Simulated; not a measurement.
# AlNi (Pm-3m): free strain along [100] against strain, fitted and tested on a withheld row

The database entry behind the starting cell differs from later determinations by our own check (about 0.2 % short), so it need not match the best structure at ambient conditions.

System: AlNi (Pm-3m), 1 Al and 1 Ni in the cell. From the study “AlNi (Pm-3m): modes against uniaxial strain along [001]”.

Method: DFT PBEsol, scalar-relativistic, plane waves, PAW; PAW set soft_1. Settings shared by all rows: cutoff 420 eV. The runs are without spin polarisation, although the cell has an odd electron count. The PAW files were made for PBE; the program adapts parts of them to the functional of the run, but their partial waves stay those of PBE, an approximation that was not tested in this session. Only the zone centre was solved, so an instability at another wavevector cannot show here.

Stress is positive in compression; energies are extrapolated to zero smearing, and E0 is that at rest; the edges not held and the atoms are relaxed in each cell; all runs use 16×16×16 k points and Methfessel-Paxton smearing of 0.2 eV.

The table, with one value held back:

| strain (%) | free strain along [100] (%) |
| --- | --- |
| -4 | 1.593 |
| -3 | 1.172 |
| -2 | 0.761 |
| -1 | ? |
| 0 | 0.000 |
| 1 | -0.379 |
| 2 | -0.762 |
| 3 | -1.148 |
| 4 | -1.533 |

Q: What free strain along [100] should the row at strain = -1 % hold? Fit a suitable law to the other rows.

**Law.** A free edge answers a strain in proportion at first, so a cubic holds the ratio and its change. In symbols, y = c0 + c1 x + c2 x² + c3 x³, both in %, with free strain along [100] in %.

**Fit.** Least squares on 8 rows gives c0 = -0.0047035, c1 = -0.37859, c2 = 0.0020507 and c3 = -7.7743e-4.

| strain (%) | computed | fit | computed − fit |
| --- | --- | --- | --- |
| -4 | 1.593 | 1.5922 | 0.0008 |
| -3 | 1.172 | 1.1705 | 0.0015 |
| -2 | 0.761 | 0.7669 | -0.0059 |
| 0 | 0.000 | -0.0047 | 0.0047 |
| 1 | -0.379 | -0.3820 | 0.0030 |
| 2 | -0.762 | -0.7599 | -0.0021 |
| 3 | -1.148 | -1.1430 | -0.0050 |
| 4 | -1.533 | -1.5360 | 0.0030 |

At zero strain the ratio is −c1 = 0.379, the Poisson ratio for this pair of directions.

**Prediction.** At strain = -1 % the law predicts 0.3767 %. The computed value is 0.369 %, 0.0077 below the prediction (2.0 % of it). The row lies between fitted rows, so this is an interpolation. The miss is 2.1 times the rms residual of the fit, 0.0037.

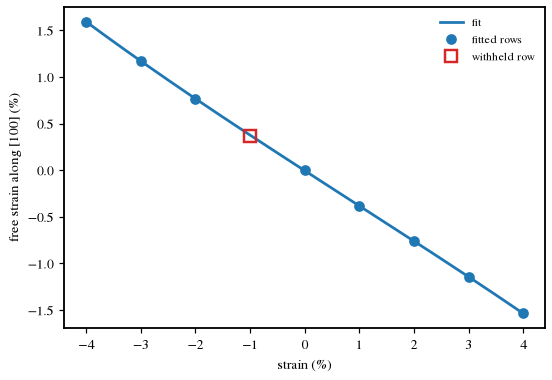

The rows, the fitted law and the withheld row.

Wall times in the study that this comes from, which may hold more runs than are used here (PBEsol, AlNi, 2 atoms, cutoff 420 eV), all on 4 threads of Intel Xeon Platinum 8488C (Sapphire Rapids), shared host:

| run | k-mesh | runs | wall time |
| --- | --- | --- | --- |
| cell relaxation | 14×14×14 | 1 | 3.1 s |
| cell relaxation | 16×16×16 | 9 | 2.6 to 9.4 s each |
| DFPT phonons | 16×16×16 | 9 | 9.4 to 22 s each |

[Hosts, paths, dates, database ids (printed as entryN), source tags and the programs' standing remarks are cut or masked in the printed files.]
